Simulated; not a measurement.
# AlCO (quartet): one geometry, many settings

What do other methods and options give for AlCO (quartet) at this geometry, and how long do they take?

Computed with an electronic-structure code, Gaussian basis. Level: the settings change from run to run.

28 further runs of the same task are left out: 2 for a known fault of the program, 8 that didn't finish, 18 set aside as unsound or not needed.

## Step 1: What is computed

The geometry is a PBE0/def2-TZVP stationary point (not a proven minimum).

3 atoms, charge 0, spin multiplicity 4.

Atoms are counted from 1 here; the program's logs count them from 0.

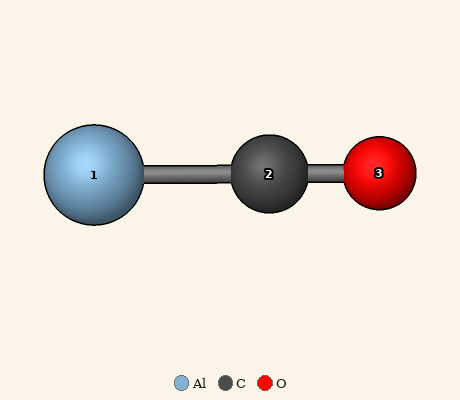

The geometry (aluminium light blue, carbon dark grey, oxygen red); atoms are numbered from 1 in the order of the file.

Coordinates:

```
Al    0.00000    0.00000    1.61720
C     0.00000    0.00000   -0.22940
O     0.00000    0.00000   -1.38780
```

## Step 2: NEVPT2(13,8)/cc-pVDZ

The input, in.yaml:

```yaml
crystal:
  periodic: [false, false, false]
  atoms:
    - {symbol: Al, position_ang: [0.000000, 0.000000, 1.617200]}
    - {symbol: C, position_ang: [0.000000, 0.000000, -0.229400]}
    - {symbol: O, position_ang: [0.000000, 0.000000, -1.387800]}
basis:
  gaussian: {orbitals: cc-pVDZ}
magnetization: {spin_polarized: false, initial_magnetization: 3}
correlation: {method: sc_nevpt2, electrons: outside_noble_gas, active_space: {window: {electrons: 13, orbitals: 8}}}
scf: {lower_state_search: off}
```

Run with:

```bash
> dft run in.yaml --threads 1 --pin off --events-out ev --progress --plain --max-ram 2393MiB
```

What it wrote:

```text
Functional definition: HF
  name "HF"
  cite "Fock, Z. Phys. 61, 126 (1930) doi:10.1007/BF01340294"
  parent pbe
  exchange = exact_x
  correlation = 0
these checks for a lower state are left out or cut short: stability, starts, cluster_reference, orbital_swaps, neighbouring_geometries, increment
444 factors; integrals over basis functions are off by at most 1.3e-3 eV
mean field evaluation 1: about -9644.9349 eV, gradient 2.6e1 eV
mean field evaluation 2: about -9644.9404 eV, gradient 2.6e1 eV
mean field evaluation 4: about -9648.1690 eV, gradient 3.8e0 eV
mean field evaluation 8: about -9648.4229 eV, gradient 8.0e-2 eV
mean field -9648.42300317 eV, -354.5730054305 hartree, gradient 1.2e-6 eV, S^2 3.750000; 0 other end points of the search recorded, 0 dependent functions left out
reference -9648.42300317 eV, -354.5730054305 hartree; 15, 12 occupied and 31, 34 virtual orbitals, 444 factors
state -9648.44262951 eV, -354.5737266850 hartree
state -9648.44262951 eV, -354.5737266850 hartree; corrected -9655.89377633 eV, -354.8475512801 hartree
Total energy: -9655.89377633 eV, -354.8475512801 hartree
Checks for a lower state left out: stability, starts, cluster_reference, orbital_swaps, neighbouring_geometries, increment
```

Wall time 0.42 s (1 thread of Arm Neoverse V2, shared host).

From the report: 16 determinants; active occupations 2.00, 2.00, 2.00, 2.00, 2.00, 1.00, 1.00, 1.00.

## Step 3: NEVPT2(5,6)/cc-pVDZ

The input, in.yaml:

```yaml
crystal:
  periodic: [false, false, false]
  atoms:
    - {symbol: Al, position_ang: [0.000000, 0.000000, 1.617200]}
    - {symbol: C, position_ang: [0.000000, 0.000000, -0.229400]}
    - {symbol: O, position_ang: [0.000000, 0.000000, -1.387800]}
basis:
  gaussian: {orbitals: cc-pVDZ}
magnetization: {spin_polarized: false, initial_magnetization: 3}
correlation: {method: sc_nevpt2, electrons: valence, active_space: {window: {electrons: 5, orbitals: 6}, states: [{multiplicity: 4, weights: [1, 1]}, {multiplicity: 6, weights: [1]}], root: 0}}
accuracy: high
output: {forces: true}
```

Launched as before.

What it wrote (excerpt; [...] marks lines left out):

```text
Functional definition: HF
  name "HF"
  cite "Fock, Z. Phys. 61, 126 (1930) doi:10.1007/BF01340294"
  parent pbe
[...]
894 factors; integrals over basis functions are off by at most 3.4e-9 eV
[...]
mean field -9648.42309747 eV, -354.5730088959 hartree, gradient 2.4e-8 eV, S^2 3.750000; 7 other end points of the search recorded, 0 dependent functions left out
reference -9648.42309747 eV, -354.5730088959 hartree; 15, 12 occupied and 31, 34 virtual orbitals, 894 factors
state -9648.89547937 eV, -354.5903686107 hartree
state -9646.68513086 eV, -354.5091398010 hartree
state -9648.89547937 eV, -354.5903686107 hartree; corrected -9657.22653489 eV, -354.8965292540 hartree
state -9646.68513086 eV, -354.5091398010 hartree; corrected -9654.43078377 eV, -354.7937872953 hartree
state -9641.71099714 eV, -354.3263437586 hartree
state -9641.71099714 eV, -354.3263437586 hartree; corrected -9648.73948334 eV, -354.5846358623 hartree
[...]
Total energy: -9657.22653489 eV, -354.8965292540 hartree
Atom 0 at     0.000000     0.000000     1.617200 Å, force     0.000000    -0.000000     0.949531 eV/Å
Atom 1 at     0.000000     0.000000    -0.229400 Å, force    -0.000000     0.000000    -1.471871 eV/Å
Atom 2 at     0.000000     0.000000    -1.387800 Å, force     0.000000    -0.000000     0.522340 eV/Å
Dipole moment:     0.000000    -0.000000     0.325130 e Å
```

It took 3.5 s on 1 thread of Arm Neoverse V2, shared host.

From the report: 28 determinants; active occupations (of the averaged states) 1.62, 1.00, 0.98, 0.67, 0.38, 0.35.

## Step 4: CCSDT(Q)/B on UHF/STO-3G

The input, in.yaml:

```yaml
crystal:
  periodic: [false, false, false]
  atoms:
    - {symbol: Al, position_ang: [0.000000, 0.000000, 1.617200]}
    - {symbol: C, position_ang: [0.000000, 0.000000, -0.229400]}
    - {symbol: O, position_ang: [0.000000, 0.000000, -1.387800]}
basis:
  gaussian: {orbitals: STO-3G}
magnetization: {spin_polarized: true, initial_magnetization: 3}
correlation: {method: ccsdt_q_b, electrons: valence, diis_vectors: 1}
```

Same command.

What it wrote (excerpt; [...] marks lines left out):

```text
Functional definition: HF
  name "HF"
  cite "Fock, Z. Phys. 61, 126 (1930) doi:10.1007/BF01340294"
  parent pbe
[...]
320 factors; integrals over basis functions are off by at most 5.1e-8 eV
[...]
mean field -9525.54899704 eV, -350.0574689924 hartree, gradient 2.9e-6 eV, S^2 3.768942; 9 other end points of the search recorded, 0 dependent functions left out
determinant -9525.54899704 eV, -350.0574689924 hartree, with singles and doubles -9529.66815596 eV, -350.2088452906 hartree
determinant -9525.46079288 eV, -350.0542275490 hartree, with singles and doubles -9529.69311543 eV, -350.2097625341 hartree
determinant -9523.73714959 eV, -349.9908848266 hartree, with singles and doubles -9526.94792565 eV, -350.1088786704 hartree
determinant -9522.97709346 eV, -349.9629532788 hartree, with singles and doubles -9525.05614622 eV, -350.0393570585 hartree
determinant -9525.54899704 eV, -350.0574689924 hartree, with singles and doubles -9529.68331373 eV, -350.2094023282 hartree
determinant -9525.46079288 eV, -350.0542275490 hartree, with singles and doubles -9529.69334086 eV, -350.2097708183 hartree
7 core orbitals not correlated: weight in the atoms' cores, before any rotation towards them, 1.000 or more for the frozen orbitals, at most 0.000 for the correlated occupied ones
reference -9525.46079288 eV, -350.0542275490 hartree; 8, 5 occupied and 4, 7 virtual orbitals, 320 factors
second order -3.79536866 eV of doubles, -0.00000000 eV of singles
cycle   1  -3.91780911 eV  change   -1.7e-1 eV  update   1.2e-1
[...]
cycle  39  -4.51993825 eV  change   -2.7e-9 eV  update   6.6e-7
perturbative correction -0.00705958 eV, -0.0002594348 hartree
WARN: these amplitudes may be one of several solutions (largest doubles amplitude 0.21, level shift 0.29 eV)
Total energy: -9529.98779071 eV, -350.2205916507 hartree
```

It took 3.8 s on 1 thread of Arm Neoverse V2, shared host.

From the report: ⟨S²⟩ of the determinant 3.775 (pure quartet: 3.75); correlation -4.5270 eV; T1 0.025; largest double amplitude 0.21. The report flags that the cluster equations may have other roots.

## Step 5: CASSCF(3,7)/cc-pVDZ

The input, in.yaml:

```yaml
crystal:
  periodic: [false, false, false]
  atoms:
    - {symbol: Al, position_ang: [0.000000, 0.000000, 1.617200]}
    - {symbol: C, position_ang: [0.000000, 0.000000, -0.229400]}
    - {symbol: O, position_ang: [0.000000, 0.000000, -1.387800]}
basis:
  gaussian: {orbitals: cc-pVDZ}
magnetization: {spin_polarized: false, initial_magnetization: 3}
correlation: {active_space: {window: {electrons: 3, orbitals: 7}, states: [{multiplicity: 4, weights: [0.5, 1, 0.5, 1]}], root: 1}}
accuracy: high
scf: {lower_state_search: off}
```

Same command.

What it wrote (excerpt; [...] marks lines left out):

```text
Functional definition: HF
  name "HF"
  cite "Fock, Z. Phys. 61, 126 (1930) doi:10.1007/BF01340294"
  parent pbe
[...]
894 factors; integrals over basis functions are off by at most 3.4e-9 eV
[...]
mean field -9648.42309747 eV, -354.5730088959 hartree, gradient 2.4e-8 eV, S^2 3.750000; 0 other end points of the search recorded, 0 dependent functions left out
reference -9648.42309747 eV, -354.5730088959 hartree; 15, 12 occupied and 31, 34 virtual orbitals, 894 factors
state -9648.64791928 eV, -354.5812709451 hartree
state -9646.11080473 eV, -354.4880337049 hartree
state -9646.11030936 eV, -354.4880155004 hartree
state -9645.97693522 eV, -354.4831140913 hartree
Total energy: -9646.11080473 eV, -354.4880337049 hartree
Checks for a lower state left out: stability, starts, cluster_reference, orbital_swaps, neighbouring_geometries, increment
```

Wall time 1.8 s (1 thread of Arm Neoverse V2, shared host).

From the report: 35 determinants; active occupations (of the averaged states) 1.00, 0.58, 0.58, 0.42, 0.42, 0.00, 0.00.

## Step 6: NEVPT2(7,5)/cc-pVDZ

The input, in.yaml:

```yaml
crystal:
  periodic: [false, false, false]
  atoms:
    - {symbol: Al, position_ang: [0.000000, 0.000000, 1.617200]}
    - {symbol: C, position_ang: [0.000000, 0.000000, -0.229400]}
    - {symbol: O, position_ang: [0.000000, 0.000000, -1.387800]}
basis:
  gaussian: {orbitals: cc-pVDZ}
magnetization: {spin_polarized: false, initial_magnetization: 3}
hamiltonian: {pseudopotentials: {relativity: scalar}}
correlation: {method: sc_nevpt2, electrons: outside_noble_gas, active_space: {window: {electrons: 7, orbitals: 5}, states: [{multiplicity: 4, weights: [0.5, 0.5, 0.5]}], root: 1}}
scf: {lower_state_search: light}
```

The command is unchanged.

What it wrote (excerpt; [...] marks lines left out):

```text
Functional definition: HF
  name "HF"
  cite "Fock, Z. Phys. 61, 126 (1930) doi:10.1007/BF01340294"
  parent pbe
[...]
811 factors; integrals over basis functions are off by at most 2.1e-7 eV
[...]
mean field -9660.87282275 eV, -355.0305278613 hartree, gradient 1.2e-6 eV, S^2 3.750000; 8 other end points of the search recorded, 0 dependent functions left out
reference -9660.87282275 eV, -355.0305278613 hartree; 15, 12 occupied and 31, 34 virtual orbitals, 811 factors
state -9658.32607834 eV, -354.9369367306 hartree
state -9656.19307469 eV, -354.8585502922 hartree
state -9656.19307469 eV, -354.8585502922 hartree
state -9658.32607834 eV, -354.9369367306 hartree; corrected -9668.44808214 eV, -355.3089135093 hartree
state -9656.19307469 eV, -354.8585502922 hartree; corrected -9663.51644601 eV, -355.1276792243 hartree
state -9656.19307469 eV, -354.8585502922 hartree; corrected -9663.51644601 eV, -355.1276792243 hartree
Total energy: -9663.51644601 eV, -355.1276792243 hartree
Relativity: scalar
```

Run time: 2.2 s. Hardware: 1 thread of Arm Neoverse V2, shared host.

From the report: 4 determinants; active occupations (of the averaged states) 1.67, 1.64, 1.64, 1.02, 1.02.

## Step 7: CCSD(T) on UHF/cc-pVDZ

The input, in.yaml:

```yaml
crystal:
  periodic: [false, false, false]
  atoms:
    - {symbol: Al, position_ang: [0.000000, 0.000000, 1.617200]}
    - {symbol: C, position_ang: [0.000000, 0.000000, -0.229400]}
    - {symbol: O, position_ang: [0.000000, 0.000000, -1.387800]}
basis:
  gaussian: {orbitals: cc-pVDZ}
magnetization: {spin_polarized: true, initial_magnetization: 3}
correlation: {method: ccsd_t, electrons: outside_noble_gas}
scf: {omitted_lower_state_checks: [cluster_reference]}
```

The command is unchanged.

What it wrote (excerpt; [...] marks lines left out):

```text
Functional definition: HF
  name "HF"
  cite "Fock, Z. Phys. 61, 126 (1930) doi:10.1007/BF01340294"
  parent pbe
[...]
444 factors; integrals over basis functions are off by at most 1.3e-3 eV
[...]
mean field -9648.50341629 eV, -354.5759605580 hartree, gradient 4.1e-6 eV, S^2 3.773242; 2 other end points of the search recorded, 0 dependent functions left out
7 core orbitals not correlated: weight in the atoms' cores, before any rotation towards them, 1.000 or more for the frozen orbitals, at most 0.000 for the correlated occupied ones
reference -9648.50341629 eV, -354.5759605580 hartree; 8, 5 occupied and 31, 34 virtual orbitals, 444 factors
second order -8.79228571 eV of doubles, -0.00000000 eV of singles
cycle   1  -8.61474849 eV  change    1.8e-1 eV  update   1.1e-1
[...]
cycle  12  -9.07474616 eV  change   -2.9e-6 eV  update   6.8e-6
perturbative correction -0.38615070 eV, -0.0141907763 hartree
Total energy: -9657.96431314 eV, -354.9236421046 hartree
Checks for a lower state left out: cluster_reference
```

Wall time 0.93 s (1 thread of Arm Neoverse V2, shared host).

From the report: ⟨S²⟩ of the determinant 3.773 (pure quartet: 3.75); correlation -9.4609 eV; T1 0.025; largest double amplitude 0.09.

## Step 8: MP2 on UHF/cc-pVDZ

Edit in.yaml of step 7 so:

```diff
@@ -9,3 +9,2 @@
 magnetization: {spin_polarized: true, initial_magnetization: 3}
-correlation: {method: ccsd_t, electrons: outside_noble_gas}
-scf: {omitted_lower_state_checks: [cluster_reference]}
+correlation: {method: mp2, electrons: outside_noble_gas}
```

Launched as before.

What it wrote:

```text
Functional definition: HF
  name "HF"
  cite "Fock, Z. Phys. 61, 126 (1930) doi:10.1007/BF01340294"
  parent pbe
  exchange = exact_x
  correlation = 0
444 factors; integrals over basis functions are off by at most 1.3e-3 eV
mean field evaluation 1: about -9644.0291 eV, gradient 2.1e1 eV
mean field evaluation 2: about -9644.0348 eV, gradient 2.1e1 eV
mean field evaluation 4: about -9647.8608 eV, gradient 4.1e0 eV
mean field evaluation 8: about -9648.5018 eV, gradient 2.0e-1 eV
mean field evaluation 16: about -9648.4667 eV, gradient 5.4e-1 eV
mean field evaluation 32: about -9648.4945 eV, gradient 2.0e-1 eV
mean field -9648.50341629 eV, -354.5759605580 hartree, gradient 4.1e-6 eV, S^2 3.773242; 2 other end points of the search recorded, 0 dependent functions left out
7 core orbitals not correlated: weight in the atoms' cores, before any rotation towards them, 1.000 or more for the frozen orbitals, at most 0.000 for the correlated occupied ones
reference -9648.50341629 eV, -354.5759605580 hartree; 8, 5 occupied and 31, 34 virtual orbitals, 444 factors
second order -8.79228571 eV of doubles, -0.00000000 eV of singles
Total energy: -9657.29570200 eV, -354.8990710984 hartree
```

Wall time 0.42 s (1 thread of Arm Neoverse V2, shared host).

From the report: ⟨S²⟩ of the determinant 3.773 (pure quartet: 3.75).

## Step 9: BCCD on ROHF/6-31G

The input, in.yaml:

```yaml
crystal:
  periodic: [false, false, false]
  atoms:
    - {symbol: Al, position_ang: [0.000000, 0.000000, 1.617200]}
    - {symbol: C, position_ang: [0.000000, 0.000000, -0.229400]}
    - {symbol: O, position_ang: [0.000000, 0.000000, -1.387800]}
basis:
  gaussian: {orbitals: 6-31G}
magnetization: {spin_polarized: false, initial_magnetization: 3}
correlation: {method: bccd, electrons: outside_noble_gas}
```

Same command.

What it wrote (excerpt; [...] marks lines left out):

```text
Functional definition: HF
  name "HF"
  cite "Fock, Z. Phys. 61, 126 (1930) doi:10.1007/BF01340294"
  parent pbe
[...]
341 factors; integrals over basis functions are off by at most 1.9e-4 eV
[...]
mean field -9645.92389787 eV, -354.4811650045 hartree, gradient 1.9e-6 eV, S^2 3.750000; 9 other end points of the search recorded, 0 dependent functions left out
[...]
determinant -9645.92389787 eV, -354.4811650045 hartree, with singles and doubles -9652.27320014 eV, -354.7144975593 hartree
determinant -9643.46063558 eV, -354.3906417850 hartree, with singles and doubles -9649.27167408 eV, -354.6041935111 hartree
determinant -9641.72902520 eV, -354.3270062774 hartree, with singles and doubles -9646.71667042 eV, -354.5102988586 hartree
7 core orbitals not correlated: weight in the atoms' cores, before any rotation towards them, 1.000 or more for the frozen orbitals, at most 0.000 for the correlated occupied ones
reference -9645.92389787 eV, -354.4811650045 hartree; 8, 5 occupied and 16, 19 virtual orbitals, 341 factors
second order -6.35544728 eV of doubles, -0.02203725 eV of singles
cycle   1  -6.30613929 eV  change    4.3e-2 eV  update   2.5e-2
[...]
cycle  10  -6.30775092 eV  change    3.5e-6 eV  update   4.4e-6
Total energy: -9652.23164879 eV, -354.7129705753 hartree
```

Run time: 1.2 s. Hardware: 1 thread of Arm Neoverse V2, shared host.

From the report: correlation -6.3078 eV; largest double amplitude 0.09.

## Step 10: CCSDT(Q) on ROHF/STO-3G

Edit in.yaml of step 9 so:

```diff
@@ -7,4 +7,5 @@
 basis:
-  gaussian: {orbitals: 6-31G}
+  gaussian: {orbitals: STO-3G}
 magnetization: {spin_polarized: false, initial_magnetization: 3}
-correlation: {method: bccd, electrons: outside_noble_gas}
+correlation: {method: ccsdt_q, electrons: valence}
+output: {forces: true}
```

The command is unchanged.

What it wrote (excerpt; [...] marks lines left out):

```text
Functional definition: HF
  name "HF"
  cite "Fock, Z. Phys. 61, 126 (1930) doi:10.1007/BF01340294"
  parent pbe
[...]
320 factors; integrals over basis functions are off by at most 5.1e-8 eV
[...]
mean field -9525.49299399 eV, -350.0554109180 hartree, gradient 2.8e-6 eV, S^2 3.750000; 8 other end points of the search recorded, 0 dependent functions left out
[...]
determinant -9525.49299399 eV, -350.0554109180 hartree, with singles and doubles -9529.65856570 eV, -350.2084928551 hartree
determinant -9525.36916333 eV, -350.0508602253 hartree, with singles and doubles -9529.68140732 eV, -350.2093322688 hartree
determinant -9523.62309471 eV, -349.9866933871 hartree, with singles and doubles -9526.92500877 eV, -350.1080364904 hartree
determinant -9522.77775706 eV, -349.9556278015 hartree, with singles and doubles -9525.05333923 eV, -350.0392539035 hartree
[...]
7 core orbitals not correlated: weight in the atoms' cores, before any rotation towards them, 1.000 or more for the frozen orbitals, at most 0.000 for the correlated occupied ones
reference -9525.36916333 eV, -350.0508602253 hartree; 8, 5 occupied and 4, 7 virtual orbitals, 320 factors
second order -3.95714356 eV of doubles, -0.02887740 eV of singles
cycle   1  -3.96148200 eV  change   -1.0e-1 eV  update   1.4e-1
[...]
cycle  17  -4.61273661 eV  change    4.2e-8 eV  update   6.0e-7
perturbative correction -0.00366804 eV, -0.0001347979 hartree
WARN: these amplitudes may be one of several solutions (largest doubles amplitude 0.21, level shift 0.73 eV)
[...]
Total energy: -9529.98556798 eV, -350.2205099671 hartree
Atom 0 at     0.000000     0.000000     1.617200 Å, force     0.000000     0.000000    -2.556225 eV/Å
Atom 1 at     0.000000     0.000000    -0.229400 Å, force    -0.000000     0.000000    12.402035 eV/Å
Atom 2 at     0.000000     0.000000    -1.387800 Å, force     0.000000    -0.000000    -9.845810 eV/Å
Dipole moment:    -0.000000     0.000000     0.652417 e Å
```

Wall time 9 s (1 thread of Arm Neoverse V2, shared host); peak memory 0.25 GiB.

From the report: correlation -4.6164 eV; T1 0.022; largest double amplitude 0.21. The report flags that the cluster equations may have other roots.

## Step 11: All runs side by side

Where basis and cores are those of an earlier UCCSDT(Q)/cc-pVDZ run (-9658.0392 eV), and the state is the same kind, the miss against it is given. † marks a result that the program doubts.

```
                                                             level         correlated  functions  energy (eV)  from UCCSDT(Q) (meV)    time
                                              NEVPT2(13,8)/cc-pVDZ  outside noble gas         46   -9655.8938                2145.4  0.42 s
                   NEVPT2(5,6)/cc-pVDZ (lowest root of an average)            valence         46   -9657.2265                         3.5 s
                                        CCSDT(Q)/B on UHF/STO-3G †            valence         19   -9529.9878                         3.8 s
                CASSCF(3,7)/cc-pVDZ (excited root 1 of an average)                            46   -9646.1108                         1.8 s
NEVPT2(7,5)/cc-pVDZ (excited root 1 of an average, relativity set)  outside noble gas         46   -9663.5164                         2.2 s
                                            CCSD(T) on UHF/cc-pVDZ  outside noble gas         46   -9657.9643                  74.9  0.93 s
                                                MP2 on UHF/cc-pVDZ  outside noble gas         46   -9657.2957                 743.5  0.42 s
                                                BCCD on ROHF/6-31G  outside noble gas         31   -9652.2316                         1.2 s
                                         CCSDT(Q) on ROHF/STO-3G †            valence         19   -9529.9856                           9 s
```

## Step 12: What came out

| quantity | value |
| --- | --- |
| runs | 9 |
| quickest | NEVPT2(13,8)/cc-pVDZ, 0.42 s |
| slowest | CCSDT(Q) on ROHF/STO-3G †, 9 s |

**Reading.** Total energies in different bases, with other cores or another treatment of relativity can't be set against each other. CCSDT(Q) on ROHF/STO-3G † took 21 times as long as NEVPT2(13,8)/cc-pVDZ; the jobs differ in more than the method. Among the correlated runs with a miss given, it spans +75 to +2145 meV.
